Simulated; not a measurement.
## NiI2: parallel and opposed starts

A self-consistent run ends on one state, which hangs on the start. Several orders of NiI2 are therefore started and their energies compared.

Program: an electronic-structure code. Level of theory: PBE with U = 6 eV on Ni d; plane-wave spin-polarised DFT, collinear, PAW, self-consistent single point; PAW set soft_1. Results are calculated unless marked as measured.

## 1. The structure

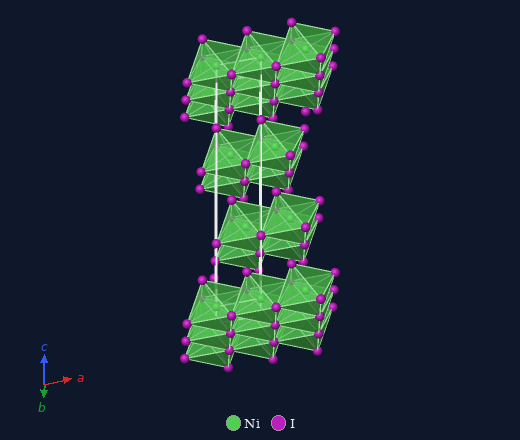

The cell as given, from a free direction (nickel green, iodine pink). 2×2×1 cells are drawn. This picture shows the conventional cell, with its axes. Bonds to atoms that aren't drawn are left out. Some periodic images of atoms are drawn too.

## 2. Start 1: ferro +

The density is converged from the given moments; the state reached depends on that start.

All moments start parallel, the simplest order.

The input, input.yaml:

```yaml
crystal:
  lattice:
    - [1.964, 1.133916, 6.602833]
    - [-1.964, 1.133916, 6.602833]
    - [0.0, -2.267832, 6.602833]
  atoms:
    - { symbol: Ni, position: [0.0, 0.0, 0.0], spin: 2.0 }
    - { symbol: I, position: [0.26046155, 0.26046155, 0.26046155] }
    - { symbol: I, position: [0.73953845, 0.73953845, 0.73953845] }
magnetization:
  spin_polarized: true
kpoints:
  mp_grid: { grid: [8, 8, 8] }
hamiltonian:
  xc: pbe
  hubbard:
    sites: [{ species: Ni, l: d, u_eff: 6.0 }]
    projectors: ortho-atomic
  pseudopotentials: { kind: paw, paw: { folder: soft_1 } }
scf:
  occupations: { method: fermi_dirac, width: 0.05 }
checkpoint:
  write: ground.run
  compress: false
  write_wavefunctions: false
  write_every: 100000
```

The run is started by

```console
dft run input.yaml --threads 4 --pin off --max-ram 8192MiB --backend cpu --events-out ev --progress --plain --runs-dir out
```

Numbers of over 12 decimals in the logs are rounded to 6 here.

Log:

```text
basis.fft_grid_basis auto: the FFT boxes are laid along the combinations [[1, 0, -1], [0, 1, -1], [0, 0, 1]] of the cell's own vectors, 3.928, 3.928 and 6.981 Å long. The dense box has 27×27×48 points. Along the cell's own vectors, as sized, it would have 48×48×48, 3.16 times as many. Of the 12 symmetry operations that the crystal satisfies within crystal.symmetry.tolerance (time reversal apart; of a slab, those that [...]
Engine: dft, aarch64-unknown-linux-gnu
Pseudopotentials: kind: paw
Pseudopotential: Ni, paw, valence charge 18, recommended cutoff 420 eV (normal), soft_1/Ni.paw
Pseudopotential: I, paw, valence charge 17, recommended cutoff 420 eV (normal), soft_1/I.paw
Functional definition: PBE
  parameter kappa = 0.804
  parameter beta = 0.066725
  exchange = pbe_x(kappa = kappa, mu = beta*pi^2/3)
  correlation = pbe_c(beta = beta)
Crystal: 3 atoms, lattice volume = 88.227 Å³
Basis set: ecut = 420 eV, 1739 PW (Γ), FFT grids on a1−a3, a2−a3, a3
Bands: 33, of which v1, the nominal top of the filled ones, is band 26 counted from 1 (25 counted from 0)
Symmetry: 12 space group operations
Space group: R-3m (ITA 166), of the structure as read, at distance tolerance 4.5e-5 Å
Magnetic group: BNS 166.97 (UNI 1327), of the structure as read, at distance tolerance 4.5e-5 Å
k-points: 65 of 512
Non-local potential: Ni, projectors of the file, l = 0: 3, l = 1: 2, l = 2: 3, l = 3: 1
Non-local potential: I, projectors of the file, l = 0: 2, l = 1: 2, l = 2: 2, l = 3: 1
PAW form: soft (Blöchl's): semilocal exchange-correlation on the pseudo side does not see the compensation charge
PAW one-centre angular grid: Ni, 590 points (default); XC on 64 Gauss nodes
PAW one-centre angular grid: I, 590 points (default); XC on 64 Gauss nodes
Initial density: superposition of atomic densities (chi_scale 0.1, normalization cell, long waves kept (reshape's long-wave potential 0.09 eV rms))
Starting moments: Σ|m| = 2 μB on 1 of 3 sites
Initial wavefunctions: pseudopotential atomic-orbital guess
Functional: x = pbe(κ = 0.804, μ = 0.219515), c = pbe(β = 0.066725)
SCF iter   1: F=—  HF=-20869.781602 eV  |F-HF|=—  |Δ(HF+E_count)|=         —  Δρ=2.01e-1 (↑2.46e-2 ↓2.01e-1)  dr2=4.49e1  dr2_m=6.89e0  M=0.357 μB ∫|m|=0.385 μB  β_m=0.30  ethr=3.10e-3  ⟨swp⟩=8.7  Hψ=21136  notcnv=0  defer=9
preconditioner: auto → Kerker (q_TF=auto, 2.498 Å⁻¹)  [metal: Δε(μ)=0.006 eV  Ē_g=12.044 eV  σ=0.050 eV  W_gap=0.03  n_scr=28 (ndim 8)  ℏωp=19.4 eV  f_vac=0.140  D(μ)=4.19/eV (n_scr^D=36)]
spin=Collinear: Kerker preconditioning applied to the charge; magnetization (m = ρ↑ − ρ↓) channel mixes plain (no charge-response kernel on spin).
SCF iter   2: F=—  HF=-20864.479888 eV  |F-HF|=—  |Δ(HF+E_count)|=    5.30e0  Δρ=4.85e-2 (↑3.68e-2 ↓4.85e-2)  dr2=5.55e0  dr2_m=1.07e0  M=1.253 μB ∫|m|=1.294 μB  β_m=0.30  ethr=3.10e-3  ⟨swp⟩=3.5  Hψ=11336  notcnv=0  defer=189
SCF iter   3: F=—  HF=-20863.832080 eV  |F-HF|=—  |Δ(HF+E_count)|=   6.48e-1  Δρ=2.65e-2 (↑2.31e-2 ↓2.65e-2)  dr2=2.44e0  dr2_m=2.96e-1  M=1.498 μB ∫|m|=1.538 μB  β_m=0.30  ethr=3.10e-3  ⟨swp⟩=2.7  Hψ=6770  notcnv=0  defer=188
SCF iter   4: F=—  HF=-20863.649149 eV  |F-HF|=—  |Δ(HF+E_count)|=   1.83e-1  Δρ=3.58e-2 (↑9.92e-3 ↓3.58e-2)  dr2=1.08e0  dr2_m=2.43e-1  M=1.983 μB ∫|m|=2.015 μB  β_m=1.00  ethr=3.10e-3  ⟨swp⟩=3.2  Hψ=9502  notcnv=0  defer=182
SCF iter   5: F=—  HF=-20863.908687 eV  |F-HF|=—  |Δ(HF+E_count)|=   2.60e-1  Δρ=7.88e-3 (↑7.88e-3 ↓6.27e-3)  dr2=1.88e-1  dr2_m=2.05e-3  M=1.997 μB ∫|m|=2.059 μB  β_m=0.30  ethr=2.09e-3  ⟨swp⟩=2.4  Hψ=6019  notcnv=0  defer=180
SCF iter   6: F=—  HF=-20864.102801 eV  |F-HF|=—  |Δ(HF+E_count)|=   1.94e-1  Δρ=2.27e-2 (↑8.66e-3 ↓2.27e-2)  dr2=7.88e-1  dr2_m=4.20e-2  M=1.982 μB ∫|m|=2.044 μB  β_m=0.30  ethr=3.61e-4  ⟨swp⟩=3.6  Hψ=9375  notcnv=0  defer=179
SCF iter   7: F=—  HF=-20864.098663 eV  |F-HF|=—  |Δ(HF+E_count)|=   4.14e-3  Δρ=8.25e-3 (↑8.25e-3 ↓2.20e-3)  dr2=2.19e-2  dr2_m=1.47e-2  M=1.999 μB ∫|m|=2.065 μB  β_m=1.00  ethr=3.61e-4  ⟨swp⟩=3.0  Hψ=6529  notcnv=0  defer=180
SCF iter   8: F=—  HF=-20864.245181 eV  |F-HF|=—  |Δ(HF+E_count)|=   1.47e-1  Δρ=7.16e-3 (↑5.44e-3 ↓7.16e-3)  dr2=1.17e-1  dr2_m=6.51e-4  M=1.999 μB ∫|m|=2.067 μB  β_m=0.30  ethr=4.20e-5  ⟨swp⟩=2.3  Hψ=8555  notcnv=0  defer=180
SCF iter   9: F=—  HF=-20864.291086 eV  |F-HF|=—  |Δ(HF+E_count)|=   4.59e-2  Δρ=3.62e-3 (↑3.62e-3 ↓2.54e-3)  dr2=2.60e-3  dr2_m=7.02e-3  M=2.000 μB ∫|m|=2.068 μB  β_m=1.00  ethr=4.20e-5  ⟨swp⟩=2.1  Hψ=9168  notcnv=0  defer=180
SCF iter  10: F=—  HF=-20864.334378 eV  |F-HF|=—  |Δ(HF+E_count)|=   4.33e-2  Δρ=8.06e-3 (↑6.24e-4 ↓8.06e-3)  dr2=5.83e-2  dr2_m=1.21e-2  M=2.000 μB ∫|m|=2.066 μB  β_m=1.00  ethr=5.00e-6  ⟨swp⟩=2.0  Hψ=5324  notcnv=0  defer=180
[...]
spin-set hold released at iteration 16 (site moments' squared step at or under half its running peak, from the soft ceiling on): the magnetisation degrees of freedom join the quasi-Newton model from the next iteration; the mixer history was flushed
[...]
SCF iter  21: F=—  HF=-20864.440887 eV  |F-HF|=—  |Δ(HF+E_count)|=   5.67e-6  Δρ=1.38e-4 (↑5.52e-5 ↓1.38e-4)  dr2=8.36e-5  dr2_m=4.75e-6  M=2.000 μB ∫|m|=2.058 μB  β_m=0.91  ethr=7.28e-7  ⟨swp⟩=2.0  Hψ=6244  notcnv=0  defer=177
SCF iter  22: F=—  HF=-20864.440890 eV  |F-HF|=—  |Δ(HF+E_count)|=   2.34e-6  Δρ=2.08e-4 (↑6.52e-5 ↓2.08e-4)  dr2=8.25e-5  dr2_m=4.68e-6  M=2.000 μB ∫|m|=2.058 μB  β_m=0.96  ethr=1.61e-7  ⟨swp⟩=1.3  Hψ=4168  notcnv=0  defer=177
SCF iter  23: F=—  HF=-20864.440884 eV  |F-HF|=—  |Δ(HF+E_count)|=   5.21e-6  Δρ=4.46e-5 (↑1.05e-5 ↓4.46e-5)  dr2=2.46e-6  dr2_m=3.94e-7  M=2.000 μB ∫|m|=2.058 μB  β_m=0.98  ethr=1.59e-7  ⟨swp⟩=2.0  Hψ=5305  notcnv=0  defer=177
SCF iter  24: F=—  HF=-20864.440886 eV  |F-HF|=—  |Δ(HF+E_count)|=   1.29e-6  Δρ=2.40e-5 (↑8.40e-6 ↓2.40e-5)  dr2=9.26e-7  dr2_m=5.74e-8  M=2.000 μB ∫|m|=2.058 μB  β_m=0.99  ethr=4.72e-9  ⟨swp⟩=2.0  Hψ=5130  notcnv=0  defer=177
SCF iter  25: F=-20864.440886 eV  HF=-20864.440886 eV  |F-HF|=1.24e-8  |Δ(HF+E_count)|=   3.32e-7  Δρ=5.21e-6 (↑1.69e-6 ↓5.21e-6)  dr2=4.11e-8  dr2_m=3.93e-9  M=2.000 μB ∫|m|=2.058 μB  ethr=1.92e-10  ⟨swp⟩=1.5  Hψ=10393  notcnv=0
SCF 1 converged in 25 iterations: F = -20864.440886 eV  dr2 = 4.11e-8
  greatest PAW one-centre occupation: 1.001 electrons in one spin orbital (limit 2), on the Ni atom at site 0 (counted from 0), in its partial waves of l = 1
Symmetry: 4 space group operations
k-points: 150 of 512
Initial density: read from a saved state, or passed on in memory by an earlier SCF of this step, an earlier step, the calling program or the single point that the run made first
Starting moments: Σ|m| = 2 μB on 1 of 3 sites; this step starts from the density that it was given
Initial wavefunctions: those read from a saved state, or passed on in memory by an earlier step or the calling program
iter 1 solved again at ethr=7.87e-11 eV; its pass at ethr=1.92e-6 eV (dr2=4.09e-8 eV) is discarded
SCF iter   1: F=—  HF=-20864.440886 eV  |F-HF|=—  |Δ(HF+E_count)|=         —  Δρ=5.19e-6 (↑1.67e-6 ↓5.19e-6)  dr2=4.12e-8  dr2_m=3.96e-9  M=2.000 μB ∫|m|=2.058 μB  ethr=7.87e-11  ⟨swp⟩=1.0  Hψ=55648  notcnv=0
preconditioner: auto → Resta (q_TF=auto, 2.498 Å⁻¹)  ε∞=4.1  [insulator: Δε(μ)=1.154 eV  Ē_g=11.066 eV  σ=0.050 eV  W_gap=1.00  n_scr=28 (ndim 8)  ℏωp=19.4 eV  f_vac=0.154  D(μ)=0.00/eV (n_scr^D=0)  ε∞_Penn≈4.1]
spin=Collinear: Resta preconditioning applied to the charge; magnetization (m = ρ↑ − ρ↓) channel mixes plain (no charge-response kernel on spin).
SCF iter   2: F=—  HF=-20864.438750 eV  |F-HF|=—  |Δ(HF+E_count)|=   2.14e-3  Δρ=6.03e-3 (↑1.80e-3 ↓6.03e-3)  dr2=5.09e-2  dr2_m=3.76e-3  M=2.000 μB ∫|m|=2.056 μB  ethr=1.92e-6  ⟨swp⟩=1.0  Hψ=49971  notcnv=0
SCF iter   3: F=—  HF=-20864.441070 eV  |F-HF|=—  |Δ(HF+E_count)|=   2.32e-3  Δρ=3.37e-4 (↑3.09e-4 ↓3.37e-4)  dr2=1.27e-3  dr2_m=6.13e-6  M=2.000 μB ∫|m|=2.057 μB  ethr=1.92e-6  ⟨swp⟩=1.0  Hψ=30426  notcnv=0
SCF iter   4: F=—  HF=-20864.440886 eV  |F-HF|=—  |Δ(HF+E_count)|=   1.84e-4  Δρ=1.14e-4 (↑6.98e-5 ↓1.14e-4)  dr2=1.90e-5  dr2_m=5.30e-7  M=2.000 μB ∫|m|=2.058 μB  ethr=1.92e-6  ⟨swp⟩=1.0  Hψ=21040  notcnv=0
an SCF along what the orbitals of the run's state read of its open shells (or to have them read: on a GPU, or by another smearing), with 8 of the crystal's symmetry operations given up (150 k-points in place of 65), reached no lower state that the run goes on to. This is no proof of a minimum
SCF converged after 25 iterations
Magnetization: 2.0000 μB (27.0000 up, 25.0000 down)
Absolute magnetization: 2.0555 μB (∫|ρ↑−ρ↓|, with the PAW one-centre terms)
Spin contamination: 0.0041 ħ² per cell (⟨S²⟩ above its minimum at these occupations)
Per-site moments (μB) at R_I (Å): [(1.439922, 1.108904), (0.166809, 1.108904), (0.166809, 1.108904)]
Free energy (F): -20864.440886 eV
Harris-Foulkes:  -20864.440886 eV  (|F-HF|=1.24e-8)
Internal energy: -20864.440885 eV  (E = F + TS)
E sigma→0 (E₀):  -20864.440886 eV
Entropy (-TS):   -0.000001 eV (-0.000 meV/atom)
Fermi energy:    8.387050 eV
--- Per-component energies (eV) ---
  E_band       = -1193.937101
  E_kinetic    = 654.456619
  E_local      = -9504.571999  (includes V_loc(G=0)·N_el)
  E_nonlocal   = 117.693687
  E_hartree    = 4592.607412
  E_xc         = -327.496244
  E_vxc        = -366.099540  (∫ρ·V_xc dr)
  E_hubbard    = 1.434674  (on-site DFT+U / exact-exchange correction)
  E_vhub       = -22.896695  (the Hubbard potential's part of the band-sum identity)
  E_paw        = -11225.830057  (= ΣΔE_a)
  E_vpaw       = -1257.739530  (= ΣTr[D̂ρ^β])
  E_aug_tail   = -0.004010  (compensation charges beyond the density's cutoff)
  E_ewald      = -5172.730968
  E_smearing   = -0.000001  (= −TS)
  E_closure    = 0.000000  (closes the sum)
  Σ components = -20864.440886   (vs F -20864.440886, Δ=0.00e0)
Occupation matrices written to <dir>
```

Elapsed: 46 s, on 4 threads of Arm Neoverse V1, shared host; peak memory 2.1 GiB.

Site moment by atom:

| atom | site moment (μB) |
| --- | --- |
| Ni1 | 1.44 |
| I2 | 0.17 |
| I3 | 0.17 |

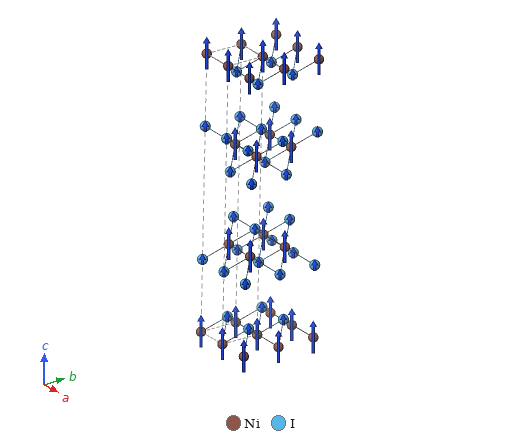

Site moment as arrows, the longest 1.44 μB. Up and down stand for the sign. Arrows give size and sign along the axis of quantisation, drawn up and down the page. Each arrow also spans its atom, so small moments look longer than they are. Bonds to atoms that aren't drawn are left out. 2×2×1 conventional cells are drawn. Some periodic images of atoms are drawn too.

The run ends ferromagnetic, with moments up to 1.44 μB.

## 3. Run 2 (antiferro q=(0,0,1/2) +−)

Wavevectors q are in fractions of the reciprocal vectors of the first cell as typed.

Now an order with opposed moments, at the same cutoff and smearing.

The shells start from the occupation matrices of the lowest run so far, in the hope that the orders share one orbital state.

The cell is doubled to 6 atoms to hold this order.

The input, input.yaml:

```yaml
crystal:
  lattice:
    - [1.964, 1.133916, 6.602833]
    - [-1.964, 1.133916, 6.602833]
    - [0.0, -4.535664, 13.205666]
  atoms:
    - { symbol: Ni, position: [0.0, 0.0, 0.0], spin: 2.0 }
    - { symbol: Ni, position: [0.0, 0.0, 0.5], spin: -2.0 }
    - { symbol: I, position: [0.26046155, 0.26046155, 0.130230775] }
    - { symbol: I, position: [0.26046155, 0.26046155, 0.630230775] }
    - { symbol: I, position: [0.73953845, 0.73953845, 0.369769225] }
    - { symbol: I, position: [0.73953845, 0.73953845, 0.869769225] }
magnetization:
  spin_polarized: true
kpoints:
  mp_grid: { grid: [8, 8, 4] }
hamiltonian:
  xc: pbe
  hubbard:
    occupation_matrices:
      a0_more:
        matrix:
          - [0.9959, 0.0, 0.0, 0.0, 0.0]
          - [0.0, 0.9967, 0.0, 0.0, -0.0007]
          - [0.0, 0.0, 0.9967, -0.0007, 0.0]
          - [0.0, 0.0, -0.0007, 0.9953, 0.0]
          - [0.0, -0.0007, 0.0, 0.0, 0.9953]
      a0_less:
        matrix:
          - [0.9922, 0.0, 0.0, 0.0, 0.0]
          - [0.0, 0.5454, 0.0, 0.0, 0.3191]
          - [0.0, 0.0, 0.5454, 0.3191, 0.0]
          - [0.0, 0.0, 0.3191, 0.7629, 0.0]
          - [0.0, 0.3191, 0.0, 0.0, 0.7629]
    sites:
      - { site: 0, l: d, u_eff: 6.0, starting_ns: [{ spin: up, occupation_matrix: a0_more }, { spin: down, occupation_matrix: a0_less }] }
      - { site: 1, l: d, u_eff: 6.0, starting_ns: [{ spin: up, occupation_matrix: a0_less }, { spin: down, occupation_matrix: a0_more }] }
    projectors: ortho-atomic
  pseudopotentials: { kind: paw, paw: { folder: soft_1 } }
scf:
  occupations: { method: fermi_dirac, width: 0.05 }
  lower_state_search: "off"
checkpoint:
  write: ground.run
  compress: false
  write_wavefunctions: false
  write_every: 100000
```

Log:

```text
[...]
Crystal: 6 atoms, lattice volume = 176.455 Å³
Basis set: ecut = 420 eV, 3447 PW (Γ)
Bands: 65, of which v1, the nominal top of the filled ones, is band 52 counted from 1 (51 counted from 0)
Symmetry: 4 space group operations
[...]
k-points: 78 of 256
[...]
Starting moments: Σ|m| = 4 μB on 2 of 6 sites
Starting magnetic order: antiferromagnet; a translation exchanges its spin sublattices: spin-degenerate at every k-point
[...]
SCF iter   1: F=—  HF=-41738.974223 eV  |F-HF|=—  |Δ(HF+E_count)|=         —  Δρ=1.39e-1 (↑1.39e-1 ↓1.39e-1)  dr2=8.53e1  dr2_m=1.27e1  M=0.000 μB ∫|m|=0.874 μB  β_m=0.30  ethr=3.10e-3  ⟨swp⟩=7.7  Hψ=21660  notcnv=0  defer=102
[...]
SCF iter  13: F=—  HF=-41728.859257 eV  |F-HF|=—  |Δ(HF+E_count)|=   1.29e-3  Δρ=6.38e-5 (↑6.38e-5 ↓6.38e-5)  dr2=6.81e-6  dr2_m=1.98e-7  M=0.000 μB ∫|m|=3.654 μB  β_m=0.30  ethr=2.17e-7  ⟨swp⟩=2.0  Hψ=8680  notcnv=0  defer=374
[...]
spin-set hold released at iteration 13 (site moments contracting): the magnetisation degrees of freedom join the quasi-Newton model from the next iteration; the mixer history was flushed
SCF iter  14: F=—  HF=-41728.860093 eV  |F-HF|=—  |Δ(HF+E_count)|=   8.36e-4  Δρ=2.73e-4 (↑2.73e-4 ↓2.73e-4)  dr2=2.44e-4  dr2_m=6.05e-5  M=0.000 μB ∫|m|=3.657 μB  β_m=0.30  ethr=6.54e-9  ⟨swp⟩=2.1  Hψ=8769  notcnv=0  defer=374
[...]
SCF iter  22: F=-41728.861364 eV  HF=-41728.861364 eV  |F-HF|=1.72e-9  |Δ(HF+E_count)|=  5.82e-10  Δρ=7.40e-7 (↑7.40e-7 ↓7.40e-7)  dr2=3.21e-9  dr2_m=8.98e-11  M=0.000 μB ∫|m|=3.663 μB  ethr=8.87e-11  ⟨swp⟩=2.0  Hψ=14169  notcnv=0
SCF 1 converged in 22 iterations: F = -41728.861364 eV  dr2 = 3.21e-9
[...]
SCF converged after 22 iterations
Magnetization: 0.0000 μB (52.0000 up, 52.0000 down)
Absolute magnetization: 3.6361 μB (∫|ρ↑−ρ↓|, with the PAW one-centre terms)
[...]
Per-site moments (μB) at R_I (Å): [(1.444445, 1.108904), (-1.444445, 1.108904), (0.055248, 1.108904), (-0.055248, 1.108904), (-0.055248, 1.108904), (0.055248, 1.108904)]
Free energy (F): -41728.861364 eV
[...]
Internal energy: -41728.861363 eV  (E = F + TS)
E sigma→0 (E₀):  -41728.861363 eV
Entropy (-TS):   -0.000001 eV (-0.000 meV/atom)
Fermi energy:    8.409398 eV
[...]
--- Specified on-site occupations, and those of the state reported ---
  electrons in the specified blocks: 17.1774 specified, 17.1685 found
  site 0 (l=d) ↓: largest change of an orbital's occupation 0.0065; electrons 3.6088 specified, 3.6056 found; spectral distance 0.0065
  site 1 (l=d) ↑: largest change of an orbital's occupation 0.0065; electrons 3.6088 specified, 3.6056 found; spectral distance 0.0065
[...]
Occupation matrices written to <dir>
```

Wall time 30 s (4 threads); peak memory 1.6 GiB.

Site moment by atom:

| atom | site moment (μB) |
| --- | --- |
| Ni1 | 1.44 |
| Ni2 | -1.44 |
| I3 | 0.06 |
| I4 | -0.06 |
| I5 | -0.06 |
| I6 | 0.06 |

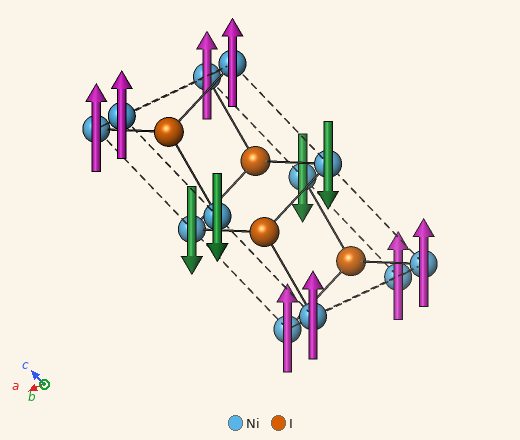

Site moment as arrows, the longest 1.44 μB. Up and down stand for the sign. Arrows give size and sign along the axis of quantisation, drawn up and down the page. The two directions have two colours. Bonds to atoms that aren't drawn are left out. Some periodic images of atoms are drawn too.

The run ends antiferromagnetic, with moments up to 1.44 μB, 3.40 meV an atom above the first run in free energy.

## 4. Energies of the orders

Lowest of the starts tried; no proof of the ground state. Ranking, by row:

| typed order | final state | order kept | energy over the lowest (meV an atom) | energy (meV a magnetic atom) | largest moment (μB) | net moment (μB a cell) | atoms |
| --- | --- | --- | --- | --- | --- | --- | --- |
| ferro + | ferromagnetic | yes | 0 | 0 | 1.44 | 2 | 3 |
| antiferro q=(0,0,1/2) +- | antiferromagnetic | yes | 3.401 | 10.2 | 1.444 | 0 | 6 |

## 5. Outcome

| Property | Result |
| --- | --- |
| lowest state found | ferromagnetic (typed ferro +) |
| largest site moment in that state | 1.44 μB |
| net moment a cell in that state | 2 μB |
| next state | antiferromagnetic, 10.2 meV a magnetic atom higher |

Of the runs that finished, the ferromagnetic state from the start «ferro +» lies lowest, with moments up to 1.44 μB, 10 meV a magnetic atom below the next, an antiferromagnetic state. The moments on Ni change by no more than 1 % between the orders, so they keep their size. A coupling run on the lowest state with moments reads a negative rotation (-13 meV a cell at q = (0.40, -0.50, -0.40) of its cell, a point of a coarse mesh), so another order, collinear or not, may lie lower; for orders in the ranking the self-consistent energies outweigh this reading.

To bear in mind: Only 2 distinct collinear end states were compared; further patterns, canted and longer-period orders are not in the ranking. The cell is a database entry; whether it is the phase that this substance takes at low temperature was not checked, so the results belong to this structure alone.

[Logs and program files are shortened in this print: banners, set-up blocks, solver, clock and traceback lines can be left out without a mark of their own.]

[Logs are printed without paths, hosts, clocks, repeated set-up lines and the standing remarks that a program may print on its own settings, such as how far it seeks lower states.]

[Hosts, paths, dates, database ids (printed as entryN), source tags and the programs' standing remarks are cut or masked in the printed files.]

[Where a cell is said to come from a database of computed structures, the database is the Materials Project.]
